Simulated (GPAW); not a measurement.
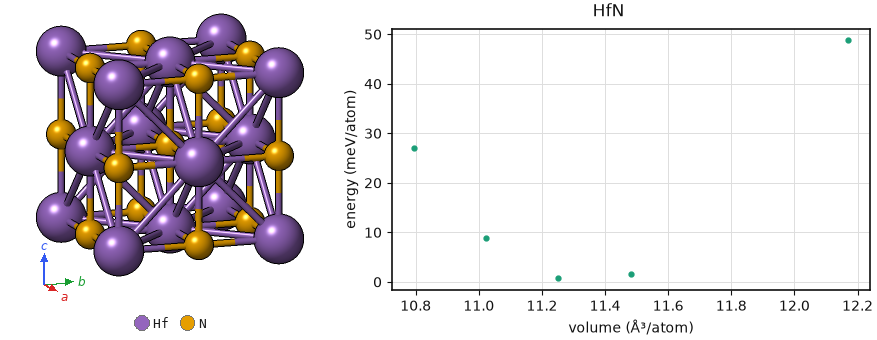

The plot gives the computed energy against volume for HfN, space group Fm-3m (No. 225). The conventional cell is drawn beside the plot.

Starting cell:
```cif
data_structure
_symmetry_space_group_name_H-M 'P 1'
_symmetry_Int_Tables_number 1
_cell_length_a 3.1905
_cell_length_b 3.1905
_cell_length_c 3.1905
_cell_angle_alpha 60.000
_cell_angle_beta 60.000
_cell_angle_gamma 60.000
_cell_volume 22.96
loop_
_atom_site_label
_atom_site_type_symbol
_atom_site_fract_x
_atom_site_fract_y
_atom_site_fract_z
_atom_site_occupancy
Hf1 Hf 0.00000 0.00000 0.00000 1
N1 N 0.50000 0.50000 0.50000 1
```

Method: PAW DFT in plane waves, on a grid or in atomic orbitals, no spin polarisation; energies at scaled volumes of the given cell, shape and fractions fixed, counted from the fit's minimum, third-order Birch-Murnaghan fit (GPAW 26.7.0). Level: PBEsol with D4.

- k mesh: 8×8×8
- occupations: Fermi–Dirac
- smearing width: 0.05 eV
- potentials: PAW data sets made by gpaw setup for the functional
- wave cutoff: 800 eV
- program settings: basis pw

The points at volume 11.71 Å³/atom and 11.94 Å³/atom are left out of the plot. What values does the calculation give there?

```
volume (Å³/atom)  energy (meV/atom)
           11.71              10.24
           11.94              26.29
```

Timing: the PBEsol+D4 equation of state behind this (2 atoms in its input) took 96 s of wall time on one thread of Arm Neoverse V2. The host was shared with other jobs.
